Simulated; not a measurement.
# V_N-V_Al in AlN (F-43m), charge −2

Aim: the structure, spin and electronic states of V_N-V_Al in AlN (F-43m) with charge −2. The model is a cell of 54 host atoms with 1 N and 1 Al taken out.

Program: an electronic-structure code. Level of theory: plane-wave PAW DFT, r2SCAN; relaxation and single points of a defect supercell at fixed charge in a uniform background. Results are calculated unless marked as measured.

## Step 1: Starting point

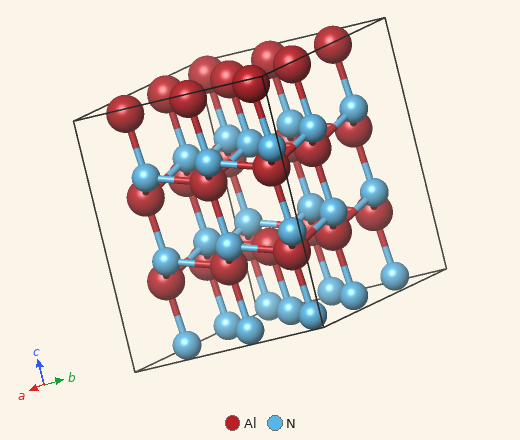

Start, viewed slightly off an axis; aluminium red, nitrogen blue.

The cell holds 52 atoms: 26 Al and 26 N. Cell: a = 9.270 Å, b = 9.270 Å, c = 9.270 Å, α = 60.0°, β = 60.0°, γ = 60.0°. It derives from AlN (space group F-43m). Nearest the centre at fractional (0.375, 0.375, 0.542): N12 at 2.38 Å, N24 at 2.38 Å, Al31 at 2.38 Å, Al43 at 2.38 Å, Al27 at 2.38 Å, N28 at 2.38 Å, N10 at 3.23 Å, N16 at 3.23 Å. The cell carries charge −2.

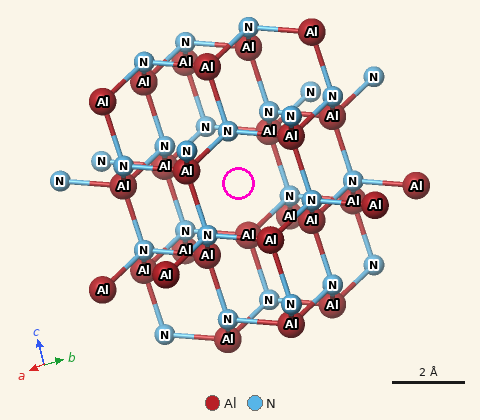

The atoms within 5 Å of the centre. A ring marks the centre wherever it is empty.

Structure file:

```xyz
52
Lattice="0.0000 6.5546 6.5546 6.5546 0.0000 6.5546 6.5546 6.5546 0.0000" Properties=species:S:1:pos:R:3 pbc="T T T"
Al    0.0000    0.0000    0.0000
N     1.0924    1.0924    1.0924
Al    2.1849    2.1849    0.0000
N     3.2773    3.2773    1.0924
Al    4.3698    4.3698    0.0000
N     5.4622    5.4622    1.0924
Al    2.1849    0.0000    2.1849
N     3.2773    1.0924    3.2773
Al    4.3698    2.1849    2.1849
N     5.4622    3.2773    3.2773
Al    6.5546    4.3698    2.1849
N     7.6471    5.4622    3.2773
Al    4.3698    0.0000    4.3698
N     5.4622    1.0924    5.4622
Al    6.5546    2.1849    4.3698
N     7.6471    3.2773    5.4622
Al    8.7395    4.3698    4.3698
N     9.8320    5.4622    5.4622
Al    0.0000    2.1849    2.1849
N     1.0924    3.2773    3.2773
Al    2.1849    4.3698    2.1849
N     3.2773    5.4622    3.2773
Al    4.3698    6.5546    2.1849
N     5.4622    7.6471    3.2773
Al    2.1849    2.1849    4.3698
N     3.2773    3.2773    5.4622
Al    4.3698    4.3698    4.3698
N     7.6471    7.6471    5.4622
Al    4.3698    2.1849    6.5546
N     5.4622    3.2773    7.6471
Al    6.5546    4.3698    6.5546
N     7.6471    5.4622    7.6471
Al    8.7395    6.5546    6.5546
N     9.8320    7.6471    7.6471
Al    0.0000    4.3698    4.3698
N     1.0924    5.4622    5.4622
Al    2.1849    6.5546    4.3698
N     3.2773    7.6471    5.4622
Al    4.3698    8.7395    4.3698
N     5.4622    9.8320    5.4622
Al    2.1849    4.3698    6.5546
N     3.2773    5.4622    7.6471
Al    4.3698    6.5546    6.5546
N     5.4622    7.6471    7.6471
Al    6.5546    8.7395    6.5546
N     7.6471    9.8320    7.6471
Al    4.3698    4.3698    8.7395
N     5.4622    5.4622    9.8320
Al    6.5546    6.5546    8.7395
N     7.6471    7.6471    9.8320
Al    8.7395    8.7395    8.7395
N     9.8320    9.8320    9.8320
```

Known beforehand: the electronic dielectric constant, 4.64, and the static one, 8.52, computed on the host (DFPT, PBEsol, on the r2SCAN cell), and a cell off the functional's own equilibrium shifts the ionic part.

The cell's shortest repeat is 9.3 Å.

The run is spin-polarised, with the moment locked to 2 μB.

## Step 2: Relaxing the atoms, r2SCAN

Random displacements of about 0.05 Å break the site symmetry at the start, so that the relaxation can reach a distorted minimum if there is one. Forces are taken at one point at (¼, ¼, ¼). The cell holds 2 electrons more than the neutral one, with a uniform background that keeps it neutral on the whole. The moment is locked at 2 μB to get this spin state; other moments, where tried, are runs of their own.

qm2_M2.relax/input.yaml reads:

```yaml
crystal:
  lattice:
    - [0.0, 6.55463774, 6.55463774]
    - [6.55463774, 0.0, 6.55463774]
    - [6.55463774, 6.55463774, 0.0]
  atoms:
    - { symbol: Al, position: [0.0, 0.0, 0.0] }
    - { symbol: "N", position: [0.08333333, 0.08333333, 0.08333333] }
    - { symbol: Al, position: [0.0, 0.0, 0.33333333] }
    - { symbol: "N", position: [0.08333333, 0.08333333, 0.41666667] }
    - { symbol: Al, position: [0.0, 0.0, 0.66666667] }
    - { symbol: "N", position: [0.08333333, 0.08333333, 0.75] }
    - { symbol: Al, position: [0.0, 0.33333333, 0.0] }
    - { symbol: "N", position: [0.08333333, 0.41666667, 0.08333333] }
    - { symbol: Al, position: [0.0, 0.33333333, 0.33333333] }
    - { symbol: "N", position: [0.08333333, 0.41666667, 0.41666667] }
    - { symbol: Al, position: [0.0, 0.33333333, 0.66666667] }
    - { symbol: "N", position: [0.08333333, 0.41666667, 0.75] }
    - { symbol: Al, position: [0.0, 0.66666667, 0.0] }
    - { symbol: "N", position: [0.08333333, 0.75, 0.08333333] }
    - { symbol: Al, position: [0.0, 0.66666667, 0.33333333] }
    - { symbol: "N", position: [0.08333333, 0.75, 0.41666667] }
    - { symbol: Al, position: [0.0, 0.66666667, 0.66666667] }
    - { symbol: "N", position: [0.08333333, 0.75, 0.75] }
    - { symbol: Al, position: [0.33333333, 0.0, 0.0] }
    - { symbol: "N", position: [0.41666667, 0.08333333, 0.08333333] }
    - { symbol: Al, position: [0.33333333, 0.0, 0.33333333] }
    - { symbol: "N", position: [0.41666667, 0.08333333, 0.41666667] }
    - { symbol: Al, position: [0.33333333, 0.0, 0.66666667] }
    - { symbol: "N", position: [0.41666667, 0.08333333, 0.75] }
    - { symbol: Al, position: [0.33333333, 0.33333333, 0.0] }
    - { symbol: "N", position: [0.41666667, 0.41666667, 0.08333333] }
    - { symbol: Al, position: [0.33333333, 0.33333333, 0.33333333] }
    - { symbol: "N", position: [0.41666667, 0.41666667, 0.75] }
    - { symbol: Al, position: [0.33333333, 0.66666667, 0.0] }
    - { symbol: "N", position: [0.41666667, 0.75, 0.08333333] }
    - { symbol: Al, position: [0.33333333, 0.66666667, 0.33333333] }
    - { symbol: "N", position: [0.41666667, 0.75, 0.41666667] }
    - { symbol: Al, position: [0.33333333, 0.66666667, 0.66666667] }
    - { symbol: "N", position: [0.41666667, 0.75, 0.75] }
    - { symbol: Al, position: [0.66666667, 0.0, 0.0] }
    - { symbol: "N", position: [0.75, 0.08333333, 0.08333333] }
    - { symbol: Al, position: [0.66666667, 0.0, 0.33333333] }
    - { symbol: "N", position: [0.75, 0.08333333, 0.41666667] }
    - { symbol: Al, position: [0.66666667, 0.0, 0.66666667] }
    - { symbol: "N", position: [0.75, 0.08333333, 0.75] }
    - { symbol: Al, position: [0.66666667, 0.33333333, 0.0] }
    - { symbol: "N", position: [0.75, 0.41666667, 0.08333333] }
    - { symbol: Al, position: [0.66666667, 0.33333333, 0.33333333] }
    - { symbol: "N", position: [0.75, 0.41666667, 0.41666667] }
    - { symbol: Al, position: [0.66666667, 0.33333333, 0.66666667] }
    - { symbol: "N", position: [0.75, 0.41666667, 0.75] }
    - { symbol: Al, position: [0.66666667, 0.66666667, 0.0] }
    - { symbol: "N", position: [0.75, 0.75, 0.08333333] }
    - { symbol: Al, position: [0.66666667, 0.66666667, 0.33333333] }
    - { symbol: "N", position: [0.75, 0.75, 0.41666667] }
    - { symbol: Al, position: [0.66666667, 0.66666667, 0.66666667] }
    - { symbol: "N", position: [0.75, 0.75, 0.75] }
  host:
    repeats: [3, 3, 3]
    atoms:
      - { symbol: Al, position: [0.0, 0.0, 0.0] }
      - { symbol: "N", position: [0.25, 0.25, 0.25] }
total_charge: -2
basis:
  ecutwfc: 500
  xc_grid: 2
hamiltonian:
  xc: r2scan
kpoints:
  mp_grid: { grid: [1, 1, 1], shift: [0.25, 0.25, 0.25] }
magnetization:
  spin_polarized: true
  initial_magnetization: 2
  spin_locking: { lock_magnetization: hard }
scf:
  occupations: { method: fixed }
  max_iter: 60
output:
  forces: true
  charged_corrections:
    epsilon: 4.64
    static_epsilon: 8.52
    defect_position: [0.375, 0.375, 0.541667]
relax:
  f_tol: 0.02
  max_steps: 80
  random_displacement: { amplitude: 0.05, seed: 3562 }
checkpoint:
  write: "../qm2_M2.relax.run"
  compress: false
  write_wavefunctions: true
  write_every: 100000
```

Run with:

```
$ dft run input.yaml --threads 4 --pin off --max-ram 7536MiB --backend cpu --events-out ev --progress --plain --runs-dir out
```

Numbers of over 12 decimals in the logs are rounded to 6 here.

Output:

```text
[... repeated set-up lines and file paths are left out, and long positions are rounded to six places ...]
Warning: This run holds its total moment fixed (magnetization.spin_locking.lock_magnetization: hard) and mixes its density by anderson or broyden (scf.mixing.algorithm, typed or taken by auto). [...]
Engine: dft, aarch64-unknown-linux-gnu
Pseudopotentials: kind: paw
Pseudopotential: Al, paw, valence charge 3, recommended cutoff 500 eV (meta_gga), Al.paw
Pseudopotential: N, paw, valence charge 5, recommended cutoff 500 eV (meta_gga), N.paw
Functional definition: r2SCAN
  parameter k0 = 0.174
  parameter k1 = 0.065
  parameter a1 = 4.9479
  exchange = r2scan_x(k0 = k0, k1 = k1, a1 = a1)
  correlation = r2scan_c
Crystal: 52 atoms, lattice volume = 563.217 Å³
Basis set: ecut = 500 eV, 14331 PW (Γ), exchange–correlation on 144×144×144 points (8 copies of the dense FFT grid, shifted against one another)
Bands: 158, of which v1, the nominal top of the filled ones, is band 105 counted from 1 (104 counted from 0)
Symmetry: 1 space group operations
k-points: 1
Non-local potential: Al, projectors of the file, l = 0: 2, l = 1: 2, l = 2: 1
Non-local potential: N, projectors of the file, l = 0: 2, l = 1: 2, l = 2: 1
PAW form: soft (Blöchl's): semilocal exchange-correlation on the pseudo side does not see the compensation charge
PAW frozen core: Al, regenerated for the run's functional (the file was generated under x = pbe(κ = 0.804, μ = 0.219515), c = pbe(β = 0.066725))
PAW frozen core: N, regenerated for the run's functional (the file was generated under x = pbe(κ = 0.804, μ = 0.219515), c = pbe(β = 0.066725))
PAW one-centre angular grid: Al, 302 points (default); XC on 160 Gauss nodes
PAW one-centre angular grid: N, 302 points (default); XC on 160 Gauss nodes
Initial density: superposition of atomic densities (chi_scale 0.1, normalization cell, long waves kept (reshape's long-wave potential 0.14 eV rms))
Starting moments: Σ|m| = 2 μB on 52 of 52 sites
Initial wavefunctions: pseudopotential atomic-orbital guess
Functional: x = r2scan, c = r2scan; τ floored in thin density (d = 2e-4 eV/Å³)
SCF iter   1: F=—  HF=-24129.357205 eV  |F-HF|=—  |Δ(HF+E_count)|=         —  Δρ=6.22e-2 (↑6.05e-2 ↓6.22e-2)  dr2=1.09e2  dr2_τ=3.47e0  dr2_m=1.13e-1  M=2.000 μB ∫|m|=2.003 μB  β_m=1.20  ethr=3.10e-3  ⟨swp⟩=5.0  Hψ=1040  notcnv=0  defer=100
preconditioner: auto → Resta (q_TF=auto, 2.315 Å⁻¹)  ε∞=3.3  [insulator: Δε(μ)=0.347 eV  Ē_g=14.915 eV  n_scr=112 (ndim 8)  ℏωp=22.7 eV  f_vac=0.000  ε∞_Penn≈3.3]
spin=Collinear: Resta preconditioning applied to the charge; magnetization (m = ρ↑ − ρ↓) channel mixes plain (no charge-response kernel on spin).
SCF iter   2: F=—  HF=-24110.480452 eV  |F-HF|=—  |Δ(HF+E_count)|=    1.89e1  Δρ=3.24e-2 (↑3.24e-2 ↓3.20e-2)  dr2=2.92e1  dr2_τ=2.72e-1  dr2_m=9.92e-3  M=2.000 μB ∫|m|=2.095 μB  β_m=1.20  ethr=3.10e-3  ⟨swp⟩=3.0  Hψ=559  notcnv=0  defer=99  κ⁻¹=1.0e0(r=1)
SCF iter   3: F=—  HF=-24107.841679 eV  |F-HF|=—  |Δ(HF+E_count)|=    2.64e0  Δρ=2.04e-2 (↑1.71e-2 ↓2.04e-2)  dr2=5.72e0  dr2_τ=5.89e-2  dr2_m=1.35e-1  M=2.000 μB ∫|m|=2.186 μB  β_m=1.20  ethr=3.10e-3  ⟨swp⟩=3.0  Hψ=499  notcnv=0  defer=100  κ⁻¹=7.6e-2(r=2)
SCF iter   4: F=—  HF=-24108.512656 eV  |F-HF|=—  |Δ(HF+E_count)|=   6.71e-1  Δρ=1.41e-2 (↑1.29e-2 ↓1.41e-2)  dr2=3.20e0  dr2_τ=2.80e-2  dr2_m=1.51e-2  M=2.000 μB ∫|m|=2.223 μB  β_m=1.20  ethr=2.72e-3  ⟨swp⟩=2.0  Hψ=423  notcnv=0  defer=100  κ⁻¹=1.1e-2(r=3)
SCF iter   5: F=—  HF=-24108.479885 eV  |F-HF|=—  |Δ(HF+E_count)|=   3.28e-2  Δρ=5.55e-3 (↑5.01e-3 ↓5.55e-3)  dr2=3.70e-1  dr2_τ=1.00e-2  dr2_m=2.91e-2  M=2.000 μB ∫|m|=2.329 μB  β_m=1.20  ethr=1.53e-3  ⟨swp⟩=2.5  Hψ=503  notcnv=0  defer=98  κ⁻¹=2.7e-3(r=4)
SCF iter   6: F=—  HF=-24108.662013 eV  |F-HF|=—  |Δ(HF+E_count)|=   1.82e-1  Δρ=1.37e-2 (↑2.79e-3 ↓1.37e-2)  dr2=1.90e0  dr2_τ=2.55e-2  dr2_m=2.23e-1  M=2.000 μB ∫|m|=2.300 μB  β_m=1.20  ethr=1.76e-4  ⟨swp⟩=3.0  Hψ=406  notcnv=0  defer=102  κ⁻¹=2.4e-3(r=5)
SCF iter   7: F=—  HF=-24108.654166 eV  |F-HF|=—  |Δ(HF+E_count)|=   7.85e-3  Δρ=1.30e-2 (↑2.80e-3 ↓1.30e-2)  dr2=1.68e0  dr2_τ=2.33e-2  dr2_m=2.00e-1  M=2.000 μB ∫|m|=2.287 μB  β_m=1.20  ethr=1.76e-4  ⟨swp⟩=1.0  Hψ=332  notcnv=0  defer=100  κ⁻¹=9.4e-5(r=6)
SCF iter   8: F=—  HF=-24108.653688 eV  |F-HF|=—  |Δ(HF+E_count)|=   4.78e-4  Δρ=1.20e-2 (↑2.68e-3 ↓1.20e-2)  dr2=1.43e0  dr2_τ=2.02e-2  dr2_m=1.71e-1  M=2.000 μB ∫|m|=2.275 μB  β_m=1.20  ethr=1.76e-4  ⟨swp⟩=2.0  Hψ=222  notcnv=0  defer=96  κ⁻¹=2.9e-5(r=7)
SCF iter   9: F=—  HF=-24108.699506 eV  |F-HF|=—  |Δ(HF+E_count)|=   4.58e-2  Δρ=2.34e-2 (↑1.93e-3 ↓2.34e-2)  dr2=5.37e0  dr2_τ=8.16e-2  dr2_m=7.01e-1  M=2.000 μB ∫|m|=2.409 μB  β_m=1.20  ethr=1.76e-4  ⟨swp⟩=3.0  Hψ=411  notcnv=0  defer=102  κ⁻¹=3.2e-6(r=8)
SCF iter  10: F=—  HF=-24108.713063 eV  |F-HF|=—  |Δ(HF+E_count)|=   1.36e-2  Δρ=2.50e-2 (↑1.77e-3 ↓2.50e-2)  dr2=6.10e0  dr2_τ=9.31e-2  dr2_m=8.02e-1  M=2.000 μB ∫|m|=2.431 μB  β_m=1.20  ethr=1.76e-4  ⟨swp⟩=2.0  Hψ=499  notcnv=0  defer=102  κ⁻¹=6.9e-6(r=8)
[...]
relax step  10: F+E_penalty+E_count = -24111.39049201 eV  Δ(F+E_penalty+E_count) = -1.157e-3 eV  max|allowed force component| = 3.362e-2 eV/Å  Δτ_max = 0.0041 Å  (9 SCF iters, accepted)
[...]
relax step  11: F+E_penalty+E_count = -24111.39157268 eV  Δ(F+E_penalty+E_count) = -1.081e-3 eV  max|allowed force component| = 1.343e-2 eV/Å  Δτ_max = 0.0101 Å  (10 SCF iters, accepted)
NSCF: frozen V_eff on 1 k-points
the band table was solved once a step of the walk had ended and its energy, with any forces and stress, was formed, with the checks that follow a solve (1889 applications of the Hamiltonian). They found nothing against the state; [...]
iter 1 solved again at ethr=2.03e-11 eV; its pass at ethr=3.10e-3 eV (dr2=4.26e-8 eV) is discarded
SCF iter   1: F=—  HF=-24111.391573 eV  |F-HF|=—  |Δ(HF+E_count)|=         —  Δρ=1.75e-6 (↑1.53e-6 ↓1.75e-6)  dr2=4.25e-8  dr2_τ=5.11e-10  dr2_m=9.17e-10  M=2.000 μB ∫|m|=2.266 μB  β_m=1.20  ethr=2.03e-11  ⟨swp⟩=1.0  Hψ=880  notcnv=0
SCF iter   2: F=-24111.391573 eV  HF=-24111.391573 eV  |F-HF|=2.18e-8  |Δ(HF+E_count)|=   2.22e-8  Δρ=1.30e-6 (↑1.17e-6 ↓1.30e-6)  dr2=2.65e-8  dr2_τ=2.45e-10  dr2_m=2.64e-10  M=2.000 μB ∫|m|=2.266 μB  ethr=2.03e-11  ⟨swp⟩=3.0  Hψ=697  notcnv=0
SCF 12 converged in 2 iterations: F = -24111.391573 eV  dr2 = 2.65e-8
NSCF: frozen V_eff on 1 k-points
the band table was solved once a step of the walk had ended and its energy, with any forces and stress, was formed, with the checks that follow a solve (1286 applications of the Hamiltonian). They found nothing against the state; [...]
SCF converged after 2 iterations
Stability not checked: this state was not tested for a lower state beside it, because the mixer in use, unlike msr1, does not test its closes by its own steps (another_mixer; see scf.mixing.algorithm and scf.lower_state_search)
Magnetization: 2.0000 μB (106.0000 up, 104.0000 down)
Absolute magnetization: 2.2760 μB (∫|ρ↑−ρ↓|, with the PAW one-centre terms)
Spin contamination: 0.0203 ħ² per cell (⟨S²⟩ above its minimum at these occupations)
Per-site moments (μB) at R_I (Å): [(0.000655729, 0.779198), (-0.00124153, 0.777814), (0.000593995, 0.777935), [... 49 left out ...]
Free energy (F): -24111.391573 eV
Harris-Foulkes:  -24111.391573 eV  (|F-HF|=2.18e-8)
Internal energy: -24111.391573 eV  (E = F + TS)
E sigma→0 (E₀):  -24111.391573 eV
Fermi energy:    8.939523 (↑ 9.885936, ↓ 7.704006) eV
--- Per-component energies (eV) ---
  E_band       = 229.932213
  E_kinetic    = 4197.424235
  E_local      = -6261.565611  (includes V_loc(G=0)·N_el)
  E_nonlocal   = 1417.366014
  E_hartree    = 2219.691226
  E_xc         = -2582.942179
  E_vxc        = -3116.267771  (∫ρ·V_xc dr)
  E_paw        = -15666.356558  (= ΣΔE_a)
  E_vpaw       = -613.987672  (= ΣTr[D̂ρ^β])
  E_aug_tail   = 0.000435  (compensation charges beyond the density's cutoff)
  E_vtau       = 167.580505  (kinetic-family band-sum trace: ∫τ·v_τ [+ j·A + Jᵃ·Aᵃ] dr)
  E_ewald      = -7432.677646
  E_core_change = -2.331488  (= ΣΔE_core)
  E_smearing   = -0.000000  (= −TS)
  E_closure    = 0.000000  (closes the sum)
  E_deformation_potential = -33.122371  (in the stress; not in F)
  Σ components = -24111.391573   (vs F -24111.391573, Δ=0.00e0)
--- Forces (eV/Å), atoms counted from 1 ---
  atom   1  Al    -0.00094546    -0.00355285    -0.00088553
  atom   2  N      0.00043287     0.00253960    -0.00121832
  [... 7 atoms left out ...]
  atom  10  N     -0.00173671    -0.00444906    -0.00399860
  atom  11  Al     0.00849270     0.00372342     0.00641341
  atom  12  N     -0.00009185     0.00120324     0.00160209
  [... 9 atoms left out ...]
  atom  22  N     -0.00191114     0.00012054    -0.00071243
  atom  23  Al    -0.00164465    -0.01413331    -0.00513890
  atom  24  N     -0.00252388     0.00078653     0.00028819
  [... 2 atoms left out ...]
  atom  27  Al     0.00231183     0.00041386     0.00686298
  atom  28  N     -0.00200014    -0.00155776    -0.00087110
  [... 2 atoms left out ...]
  atom  31  Al    -0.00082839     0.00074489    -0.00726410
  [... 11 atoms left out ...]
  atom  43  Al    -0.00309022    -0.00521879    -0.00184042
  [... 9 atoms left out ...]
  max |Σ_I F_I| component: 3.85e-2 eV/Å
--- Charged-cell corrections in eV (Makov–Payne, q = -2.000 e, ε = 8.520) ---
  F (periodic)     = -24111.391573  (uncorrected; the corrections below are reported, never added to it)
  E_corr1          = +1.182197  (monopole, q²α_M/2εL)
  F Makov-Payne    = -24110.209376  (F + E_corr1; no measured alignment; for a localised charge, not one spread in a band: unchecked)
  no potential alignment in this run, which stands beside a crystal: run the host's input off dft write-host-input, and read the two finished runs by dft place-levels (neither reads a slab, a wire or a sheet, whose cell leaves a vacuum)
--- Band table (eV) ---
  k-point 0 ↑: bands = ["-9.4161", "-8.6942", "-8.3301", "-8.3026", [... 150 left out ...] "17.5164", "17.9036", "17.9263", "18.0550"]
  k-point 0 ↓: bands = ["-9.3734", "-8.6429", "-8.2783", "-8.2662", [... 150 left out ...] "17.5791", "17.9680", "17.9879", "18.1100"]
--- Relaxed structure (11 steps of the walk, 10 accepted, 0 SCFs on fresh bases) ---
  F+E_penalty+E_count = -24111.39157268 eV   max|allowed force component| = 1.343e-2 eV/Å
  atoms:
    - { symbol: Al, position: [-0.000461, -0.000608, -0.000515] }
    - { symbol: N, position: [0.082220, 0.082018, 0.084703] }
    [... 7 atoms left out ...]
    - { symbol: N, position: [0.085170, 0.415197, 0.416123] }
    - { symbol: Al, position: [0.000241, 0.331757, 0.665194] }
    - { symbol: N, position: [0.054884, 0.425577, 0.759241] }
    [... 9 atoms left out ...]
    - { symbol: N, position: [0.415378, 0.084749, 0.415889] }
    - { symbol: Al, position: [0.333578, 0.000782, 0.666114] }
    - { symbol: N, position: [0.423080, 0.060747, 0.756912] }
    [... 2 atoms left out ...]
    - { symbol: Al, position: [0.337531, 0.336666, 0.332573] }
    - { symbol: N, position: [0.423334, 0.424721, 0.754829] }
    [... 2 atoms left out ...]
    - { symbol: Al, position: [0.353213, 0.650168, 0.331247] }
    [... 11 atoms left out ...]
    - { symbol: Al, position: [0.649528, 0.352668, 0.332077] }
    [... 9 atoms left out ...]
```

Run time: 4.1 min. Hardware: 4 threads of Arm Neoverse V1, shared host; peak memory 1.8 GiB; 16 min of CPU time.

(Part 1 of 2 ends here.)

[Logs are printed without paths, hosts, clocks, repeated set-up lines and the standing remarks that a program may print on its own settings, such as how far it seeks lower states.]

[Hosts, paths, dates, database ids (printed as entryN), source tags and the programs' standing remarks are cut or masked in the printed files.]

[A defect's name tells the site on which it was built; relaxed atoms can leave that site.]

[For some hosts the program warned that the k-mesh of the response run may be too coarse for force constants and the static dielectric constant; such warnings are not shown here.]
